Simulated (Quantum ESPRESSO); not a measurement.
# How the atoms sit in CuTe₂

CuTe₂ (space group Pa3̄, No. 205); a = 6.425 Å. The picture shows the structure after relaxing cell and atoms with PBEsol with D3(BJ) dispersion in Quantum ESPRESSO.

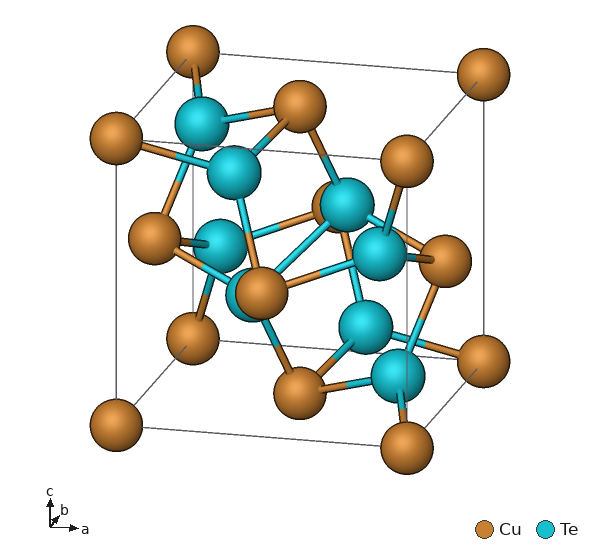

An atom on a face belongs half to this cell, one on an edge a quarter and one at a corner an eighth, since the neighbouring cells share it. That gives:

```
element        place  drawn  share of each  atoms
     Cu  at a corner      8            1/8      1
     Cu    on a face      6            1/2      3
     Te       inside      8              1      8
```

So the cell holds 4 Cu and 8 Te, which is four formula units of CuTe₂.

Its volume is 265.22 Å³ and the atoms in it weigh 1274.98 u, so the density is 1274.98 × 1.6605 / 265.22 = 7.98 g/cm³.

The run says nothing on whether this crystal structure is the stable one.

Cost of the run (Quantum ESPRESSO's pw.x, cell relaxation, PBEsol+D3(BJ), CuTe2, 12 atoms, k-mesh 4×4×4, cutoff 612.3 eV): 15 min of wall time on 4 MPI ranks of Arm Neoverse V1, shared host.

[This study's Quantum ESPRESSO runs used version 7.5.]
